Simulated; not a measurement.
## Single-point calculation, with input and output: Al6Cu4F

- system: Al6Cu4F (slab, 11 atoms in the cell)
- method: DFT, PBEsol, plane waves, PAW, no spin polarisation

The structure derives from an entry of the Crystallography Open Database. Figures and captions count atoms from 1; the log counts them from 0 in places.

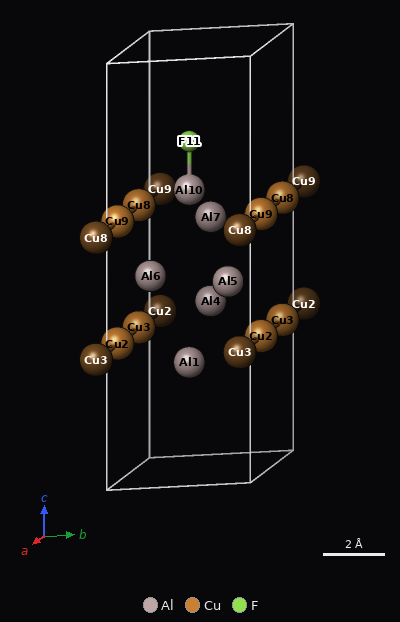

*The structure as given in the input (ball-and-stick view of the cell of the calculation, with the vacuum cut short, seen slightly off an axis; neighbours outside the cell are drawn fainter; atoms are numbered from 1 in the order of the input).*

### Input file
```yaml
crystal:
  lattice:
    - [4.8278486186, 0.0, 0.0]
    - [-2.4139243093, 4.2377626272, 0.0]
    - [0.0, 0.0, 24.7748846099]
  atoms:
    - { symbol: Al, position: [0.75, 0.5, 0.3430893881] }
    - { symbol: Cu, position: [0.75, 0.0, 0.3741111669] }
    - { symbol: Cu, position: [0.25, 0.0, 0.3741111669] }
    - { symbol: Al, position: [0.25, 0.5, 0.4051329458] }
    - { symbol: Al, position: [0.9085741241, 0.8171482481, 0.458097012] }
    - { symbol: Al, position: [0.5916016724, 0.1832033448, 0.4580809627] }
    - { symbol: Al, position: [0.2502233963, 0.5004467925, 0.5208253909] }
    - { symbol: Cu, position: [0.2501916243, 0.0004264317, 0.5419998202] }
    - { symbol: Cu, position: [0.7502348074, 0.0004264317, 0.5419998202] }
    - { symbol: Al, position: [0.7501943936, 0.5003887873, 0.5805006575] }
    - { symbol: F, position: [0.7499003903, 0.4998007806, 0.6471025797] }
basis:
  ecutwfc: 420
kpoints:
  mp_grid: { grid: [7, 7, 1] }
hamiltonian:
  xc: pbesol
scf:
  occupations: { method: fermi_dirac, width: 0.3 }
  algorithm: density_mixing
output:
  forces: true
  eigenvalues: true
efield:
  axis: 3
  dipole_correction: true
  ramp_width: 0.04
```

Run as:
```bash
dft run input.yaml --threads 1 --pin off --max-ram 2560MiB --backend cpu --events-out ev --progress --plain --runs-dir out
```

### Output
```
band count auto-derived: 72 (N_el = 101.0; filled up to band 51; 62 by the electrons, moments and atoms)
Engine: dft, x86_64-unknown-linux-gnu
Pseudopotentials: kind: paw
Pseudopotential: Al, paw, valence charge 3, recommended cutoff 420 eV (normal), Al.paw
Pseudopotential: Cu, paw, valence charge 19, recommended cutoff 420 eV (normal), Cu.paw
Pseudopotential: F, paw, valence charge 7, recommended cutoff 420 eV (normal), F.paw
Functional definition: PBEsol
  exchange = pbesol_x
  correlation = pbesol_c
Crystal: 11 atoms, lattice volume = 506.876 Å³
Basis set: ecut = 420 eV, 9877 PW (Γ), exchange–correlation on 72×72×360 points (8 copies of the dense FFT grid, shifted against one another)
Bands: 72, of which v1, the nominal top of the filled ones, is band 51 counted from 1 (50 counted from 0)
Symmetry: 2 space group operations
Space group: Cm (ITA 8), of the structure as read, at distance tolerance 8.0e-5 Å
k-points: 16 of 49 (time reversal used)
Non-local potential: Al, projectors of the file, l = 0: 2, l = 1: 2, l = 2: 1
Non-local potential: Cu, projectors of the file, l = 0: 3, l = 1: 2, l = 2: 3, l = 3: 1
Non-local potential: F, projectors of the file, l = 0: 2, l = 1: 2, l = 2: 1
PAW form: soft (Blöchl's): semilocal exchange-correlation on the pseudo side does not see the compensation charge
PAW frozen core: Al, regenerated for the run's functional, and the local potential with it (the file was generated under x = pbe(κ = 0.804, μ = 0.2195149727645171), c = pbe(β = 0.06672455060314922))
PAW frozen core: Cu, regenerated for the run's functional, and the local potential with it (the file was generated under x = pbe(κ = 0.804, μ = 0.2195149727645171), c = pbe(β = 0.06672455060314922))
PAW frozen core: F, regenerated for the run's functional, and the local potential with it (the file was generated under x = pbe(κ = 0.804, μ = 0.2195149727645171), c = pbe(β = 0.06672455060314922))
PAW one-centre angular grid: Al, 110 points (default); XC on 64 Gauss nodes
PAW one-centre angular grid: Cu, 590 points (default); XC on 64 Gauss nodes
PAW one-centre angular grid: F, 110 points (default); XC on 64 Gauss nodes
Initial density: superposition of atomic densities (neutral atoms: chi_scale 0, normalization atom), corrected by the library's trained network
Initial wavefunctions: pseudopotential atomic-orbital guess
Functional: x = pbesol(κ = 0.804, μ = 0.12345679012345678), c = pbesol(β = 0.046)
SCF iter   1: F=—  HF=-30303.286588 eV  |F-HF|=—  |Δ(HF+E_count)|=         —  Δρ=5.36e-3  dr2=2.48e-1  ethr=1.77e-3  p=-0.297 e·Å  D=-1.06e-1 V/Å  ΔV_dip=2.62 eV  dr2_dipole=5.10e-2  V_vac-E_F(+/−)=6.66/4.04 eV  ⟨swp⟩=11.0  Hψ=6621  notcnv=0
efield: sawtooth ramp at fractional position 0.9751 (placed from the atoms, in the widest stretch of the axis that holds none; the zero of the levels goes with the place), width 0.0400; the density the first Hamiltonian is built on has a dipole p = -0.297 e·Å; the dipole correction subtracts the counter field D = -1.06e-1 V/Å, which shifts the + side's vacuum level by +2.62 eV against the − side's; the planar-averaged density in the ramp window peaks in size at 1.4e-5 e/Å³
preconditioner: auto → LDOS  [metal: Δε(μ)=0.014 eV  Ē_g=8.470 eV  σ=0.300 eV  W_gap=0.01  n_scr=82 (ndim 8)  ℏωp=13.5 eV  f_vac=0.625  D(μ)=3.91/eV (n_scr^D=8)  β→1.0]
SCF iter   2: F=—  HF=-30303.345377 eV  |F-HF|=—  |Δ(HF+E_count)|=   5.88e-2  Δρ=1.12e-2  dr2=3.65e-1  ethr=2.45e-4  p=-0.342 e·Å  D=-1.22e-1 V/Å  ΔV_dip=3.02 eV  dr2_dipole=5.33e-4  V_vac-E_F(+/−)=7.32/4.30 eV  ⟨swp⟩=2.8  Hψ=2877  notcnv=0
SCF iter   3: F=—  HF=-30303.272887 eV  |F-HF|=—  |Δ(HF+E_count)|=   7.25e-2  Δρ=3.83e-3  dr2=4.47e-2  ethr=2.45e-4  p=-0.332 e·Å  D=-1.19e-1 V/Å  ΔV_dip=2.94 eV  dr2_dipole=1.08e-3  V_vac-E_F(+/−)=7.20/4.26 eV  ⟨swp⟩=2.0  Hψ=1486  notcnv=0
SCF iter   4: F=—  HF=-30303.265517 eV  |F-HF|=—  |Δ(HF+E_count)|=   7.37e-3  Δρ=6.03e-4  dr2=1.13e-3  ethr=4.42e-5  p=-0.321 e·Å  D=-1.15e-1 V/Å  ΔV_dip=2.84 eV  dr2_dipole=6.42e-5  V_vac-E_F(+/−)=7.13/4.28 eV  ⟨swp⟩=2.2  Hψ=1955  notcnv=0
SCF iter   5: F=—  HF=-30303.265347 eV  |F-HF|=—  |Δ(HF+E_count)|=   1.70e-4  Δρ=1.49e-4  dr2=8.81e-5  ethr=1.12e-6  p=-0.322 e·Å  D=-1.15e-1 V/Å  ΔV_dip=2.85 eV  dr2_dipole=6.02e-6  V_vac-E_F(+/−)=7.15/4.30 eV  ⟨swp⟩=3.0  Hψ=2077  notcnv=0
SCF iter   6: F=—  HF=-30303.265287 eV  |F-HF|=—  |Δ(HF+E_count)|=   6.04e-5  Δρ=2.88e-5  dr2=3.98e-6  ethr=8.72e-8  p=-0.321 e·Å  D=-1.15e-1 V/Å  ΔV_dip=2.84 eV  dr2_dipole=5.97e-8  V_vac-E_F(+/−)=7.15/4.31 eV  ⟨swp⟩=2.1  Hψ=1669  notcnv=0
SCF iter   7: F=—  HF=-30303.265291 eV  |F-HF|=—  |Δ(HF+E_count)|=   4.41e-6  Δρ=4.41e-5  dr2=6.28e-6  ethr=3.94e-9  p=-0.321 e·Å  D=-1.14e-1 V/Å  ΔV_dip=2.84 eV  dr2_dipole=1.37e-8  V_vac-E_F(+/−)=7.15/4.31 eV  ⟨swp⟩=3.1  Hψ=2276  notcnv=0
SCF iter   8: F=—  HF=-30303.265291 eV  |F-HF|=—  |Δ(HF+E_count)|=   7.47e-7  Δρ=1.14e-5  dr2=4.25e-7  ethr=3.94e-9  p=-0.321 e·Å  D=-1.14e-1 V/Å  ΔV_dip=2.84 eV  dr2_dipole=5.06e-9  V_vac-E_F(+/−)=7.15/4.31 eV  ⟨swp⟩=2.6  Hψ=2065  notcnv=0
SCF iter   9: F=-30303.265291 eV  HF=-30303.265291 eV  |F-HF|=3.07e-8  |Δ(HF+E_count)|=   2.49e-7  Δρ=2.81e-6  dr2=3.51e-8  ethr=9.90e-11  p=-0.321 e·Å  D=-1.14e-1 V/Å  ΔV_dip=2.84 eV  dr2_dipole=1.66e-10  V_vac-E_F(+/−)=7.14/4.31 eV  ⟨swp⟩=17.1  Hψ=6069  notcnv=0
SCF 1 converged in 9 iterations: F = -30303.265291 eV  dr2 = 3.51e-8
  greatest PAW one-centre occupation: 1.000 electrons in one spin orbital (limit 2), on the Cu atom at site 2 (counted from 0), in its partial waves of l = 0
SCF converged after 9 iterations
Free energy (F): -30303.265291 eV
Harris-Foulkes:  -30303.265291 eV  (|F-HF|=3.07e-8)
Internal energy: -30302.120754 eV  (E = F + TS)
E sigma→0 (E₀):  -30302.693023 eV
Entropy (-TS):   -1.144537 eV (-104.049 meV/atom)
Fermi energy:    -0.847281 eV
Dipole field:    D = -0.114446 V/Å  (p = -0.320583 e·Å, saw-weighted, corrected)
Work function:   Φ+ = 7.1452 eV   Φ− = 4.3098 eV
Levels:          The Fermi level and band energies are counted from a zero that moves with the ramp; work functions are not
--- Per-component energies (eV) ---
  E_band       = -2982.519612
  E_kinetic    = 1540.695409
  E_local      = -109994.038552  (includes V_loc(G=0)·N_el)
  E_nonlocal   = 1687.690873
  E_hartree    = 53194.550948
  E_xc         = -668.930534
  E_vxc        = -734.917162  (∫ρ·V_xc dr)
  E_paw        = -9415.592736  (= ΣΔE_a)
  E_vpaw       = -1864.367280  (= ΣTr[D̂ρ^β])
  E_aug_tail   = 0.003069  (compensation charges beyond the density's cutoff)
  E_efield     = 0.018345  (sawtooth field / dipole correction)
  E_vefield    = -6.670647  (∫n·V_field dr)
  E_ewald      = 33352.500338
  E_core_change = 0.982086  (= ΣΔE_core)
  E_smearing   = -1.144537  (= −TS)
  E_closure    = 0.000000  (closes the sum)
  Σ components = -30303.265291   (vs F -30303.265291, Δ=0.00e0)
--- Forces (eV/Å), atoms counted from 1 ---
  atom   1  Al     0.00000000     0.00028431     0.60119520
  atom   2  Cu    -0.00019015     0.00028678    -0.19271239
  atom   3  Cu     0.00019015     0.00028678    -0.19271239
  atom   4  Al     0.00000000     0.00059278    -0.16163401
  atom   5  Al     0.00000000     0.05003138     0.02256048
  atom   6  Al     0.00000000    -0.05030673     0.02265036
  atom   7  Al     0.00000000    -0.00060585    -0.05498776
  atom   8  Cu     0.00064664    -0.00087531    -0.00742634
  atom   9  Cu    -0.00064664    -0.00087531    -0.00742634
  atom  10  Al     0.00000000     0.00022870    -0.05603976
  atom  11  F      0.00000000     0.00095324     0.02642816
  max |Σ_I F_I| component: 1.05e-4 eV/Å
--- Band table (eV; the first three rows and the last of 16) ---
  k-point 0: bands = ["-113.8727", "-113.8625", "-113.8254", "-113.8152", "-71.4546", "-71.4320", "-71.4133", "-71.3954", "-71.3872", "-71.3814", "-71.3382", "-71.3283", "-71.3182", "-71.2834", "-71.2810", "-71.2712", "-23.5332", "-11.0074", "-9.2889", "-6.9506", "-5.9564", "-5.7363", "-5.6072", "-5.5549", "-5.4523", "-5.4161", "-5.1467", "-4.9101", "-4.7418", "-4.7301", "-4.5323", "-4.5295", "-4.4932", "-4.4523", "-4.2198", "-4.2179", "-4.2035", "-4.1650", "-3.7995", "-3.6906", "-3.6507", "-3.5877", "-3.5399", "-2.8172", "-2.7306", "-2.7302", "-2.2013", "-1.9594", "-1.7623", "-1.6394", "-1.4071", "-1.2697", "-1.0924", "0.6834", "1.0981", "1.5063", "1.5102", "1.5586", "2.3752", "2.7781", "3.0625", "3.3835", "3.4410", "3.4781", "4.2582", "5.0266", "5.1039", "5.2461", "5.3315", "5.4765", "5.9681", "6.1294"]
  k-point 1: bands = ["-113.8727", "-113.8625", "-113.8254", "-113.8152", "-71.4546", "-71.4319", "-71.4134", "-71.3954", "-71.3872", "-71.3814", "-71.3382", "-71.3283", "-71.3182", "-71.2834", "-71.2810", "-71.2712", "-23.5329", "-10.8393", "-9.1181", "-6.8583", "-5.9463", "-5.8985", "-5.7236", "-5.5730", "-5.4865", "-5.4050", "-5.1509", "-5.0907", "-4.8557", "-4.7858", "-4.7253", "-4.5894", "-4.5163", "-4.3961", "-4.3339", "-4.2877", "-4.1840", "-4.0334", "-3.8611", "-3.7355", "-3.6931", "-3.6522", "-3.5857", "-3.5392", "-2.9525", "-2.7171", "-2.5138", "-2.4074", "-1.6152", "-1.4540", "-1.0685", "-0.9595", "-0.3904", "0.8000", "1.3563", "1.4122", "1.8170", "1.9413", "2.4317", "2.6088", "3.4311", "3.5746", "3.9983", "4.1745", "4.2290", "4.4279", "4.9068", "5.3509", "5.8340", "6.1335", "6.5455", "6.6816"]
  k-point 2: bands = ["-113.8727", "-113.8625", "-113.8255", "-113.8152", "-71.4546", "-71.4319", "-71.4134", "-71.3954", "-71.3872", "-71.3814", "-71.3382", "-71.3283", "-71.3182", "-71.2834", "-71.2810", "-71.2712", "-23.5323", "-10.3391", "-8.6142", "-7.1456", "-6.5007", "-5.9883", "-5.7535", "-5.7029", "-5.4442", "-5.3769", "-5.2919", "-5.2295", "-5.1112", "-4.8387", "-4.8385", "-4.7373", "-4.5504", "-4.4998", "-4.4373", "-4.3900", "-4.2766", "-4.1746", "-4.0601", "-3.9086", "-3.7113", "-3.6969", "-3.6552", "-3.5845", "-3.5386", "-3.3423", "-2.4080", "-2.2962", "-1.9408", "-1.4665", "-1.1673", "-0.1724", "0.2902", "0.9149", "1.4375", "2.1563", "2.2691", "2.6662", "3.0443", "3.4710", "3.5602", "3.9226", "4.4957", "4.9781", "5.0278", "5.0840", "5.5031", "5.8444", "6.3411", "6.6776", "6.8674", "7.2047"]
  k-point 15: bands = ["-113.8687", "-113.8665", "-113.8215", "-113.8192", "-71.4419", "-71.4377", "-71.3878", "-71.3854", "-71.3804", "-71.3584", "-71.3491", "-71.3344", "-71.3322", "-71.3253", "-71.2772", "-71.2750", "-23.5318", "-9.8182", "-8.1179", "-7.6198", "-6.7357", "-6.3708", "-6.1793", "-5.5004", "-5.1385", "-4.9709", "-4.9398", "-4.9102", "-4.8362", "-4.7627", "-4.7293", "-4.6691", "-4.5806", "-4.5070", "-4.4423", "-4.3985", "-4.3911", "-4.3722", "-4.3008", "-4.2395", "-4.2283", "-4.2160", "-4.1015", "-4.0452", "-3.8670", "-3.4537", "-3.2683", "-2.0146", "-1.8588", "-1.3037", "-0.7642", "-0.3651", "-0.0256", "1.0451", "1.8455", "2.4898", "2.6061", "2.7619", "3.7664", "4.1504", "4.3555", "4.4992", "4.8462", "5.2485", "5.5780", "5.6713", "5.7969", "6.0792", "6.4547", "6.7772", "7.0199", "7.1470"]
```

### Key numbers

| quantity | value |
| --- | --- |
| outcome | converged |
| electrons treated | 101 |
| free energy | −30303.2653 eV |
| Fermi energy | −0.847 eV |
| gap on the k-point mesh | none (metallic) |
| largest force (length of the vector) | 0.601 eV/Å |
| hardware | 1 thread of AMD EPYC (Zen 3), 32 GiB of memory available, shared host |
| wall time | 68 s |
| peak memory | 0.9 GiB |

Settings chosen away from the usual ones: scf.algorithm set to density_mixing; scf.occupations.method set to fermi_dirac (from gaussian); scf.occupations.width set to 0.3 (from 0.1). These settings are looser than, or depart from, a standard set-up, so the numbers are not reference values for this system. The run has no spin polarisation, so a magnetic state may lie lower.
